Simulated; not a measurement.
**HfO2: density, localisation and related maps**

The calculation's input:

```
crystal:
  lattice:
    - [0.0, 2.5575, 2.5575]
    - [2.5575, 0.0, 2.5575]
    - [2.5575, 2.5575, 0.0]
  atoms:
    - { symbol: Hf, position: [0.0, 0.0, 0.0] }
    - { symbol: O, position: [0.25, 0.25, 0.25] }
    - { symbol: O, position: [0.75, 0.75, 0.75] }
scf:
  occupations: { method: fixed }
output:
  forces: true
  stress: true
  eigenvalues: true
  write_density: true
  write_potential: true
  elf: true
  volumetric_format: npy
hamiltonian:
  xc: pbesol
basis:
  ecutwfc: 600
kpoints:
  mp_grid: { grid: [8, 8, 8] }
relax:
  f_tol: 0.003
  max_steps: 80
  cell: { stress_tol: 0.05 }
```

Command:

```sh
dft run input.yaml --threads 6 --pin off --max-ram 16384MiB --backend cpu --events-out ev --progress --plain --runs-dir out
```

Below, planes, directions and counts refer to the conventional cell (a = 5.04 Å, b = 5.04 Å, c = 5.04 Å, α = 90.00°, β = 90.00°, γ = 90.00°).

The fields are those of the relaxed geometry.

Space group Fm-3m.

All numbers below come from DFT PBEsol, scalar-relativistic, plane waves, PAW.

Core electrons are frozen (PAW), and the valence fields are smoothed inside the atomic spheres.

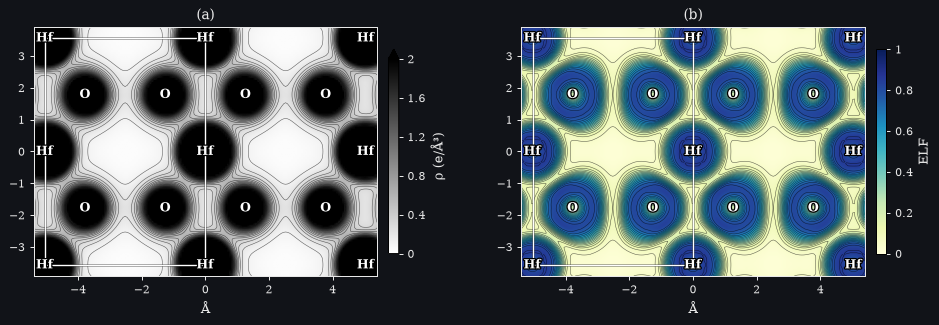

Figure 1. (a) valence electron density; (b) ELF on the (101) plane of the conventional cell.

Q: What does the map show?

A:
- The section cuts through Hf and O sites.
- Hf–O (2.18 Å): the density is about 0.59 e/Å³ at the midpoint; the ELF peaks at about 0.85 in the valence shell of O, 0.6 Å from its nucleus, and drops to about 0.15 between the two atoms; no localised pair shows between them.
- Between the atoms the lowest density in this plane is 0.02 e/Å³.
- The features right at Hf lie inside the PAW spheres, where the map follows smoothed inner orbitals and isn't to be read closely.

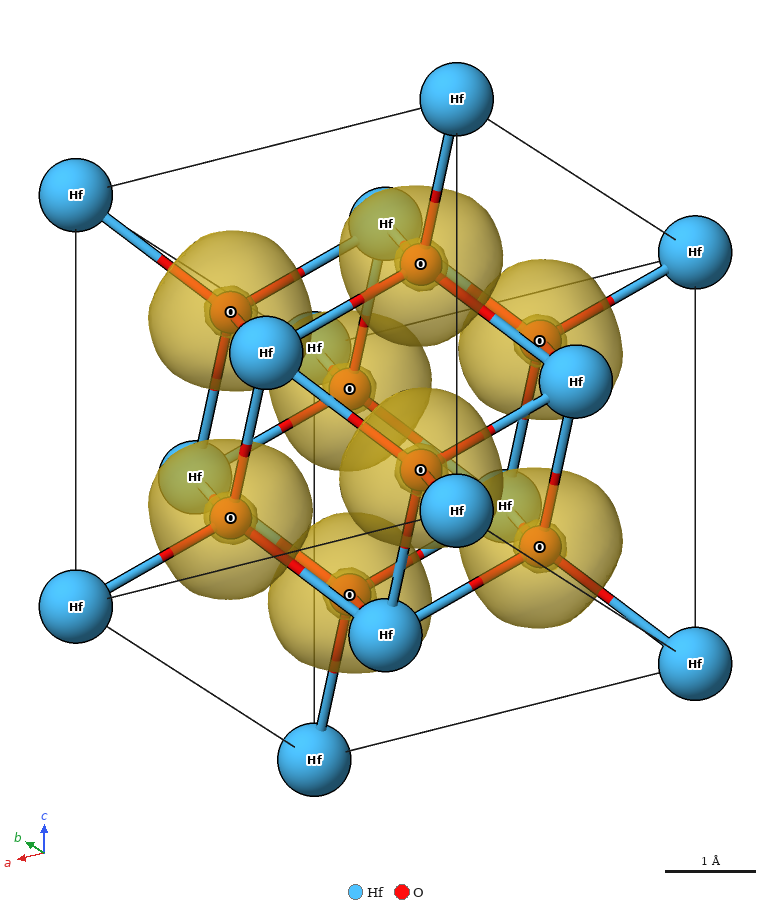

Figure 2. Isosurface of the electron localisation function at 0.6 (yellow), seen at an oblique angle. Core shells and regions of very low density are left out. Sticks mark near contacts.

Q: Describe the localisation domains.

A: The surface consists of eight regions wrapped around O (the valence shell of each), counted in one cell of 12 atoms. Any copies at cell faces, edges or corners count once.

Q: Does the calculation make it a metal, or give it a gap?

A: It is gapped, with a Kohn–Sham gap of 3.7 eV on the k-point mesh, an upper bound to the gap of this method.

Run time: the PBEsol cell relaxation behind this (3 atoms in its input) took 1.5 s of wall time on 6 threads of Intel Xeon 6975P-C (Granite Rapids), with a peak memory of 0.44 GiB. The host was shared with other jobs. The program was a development build.
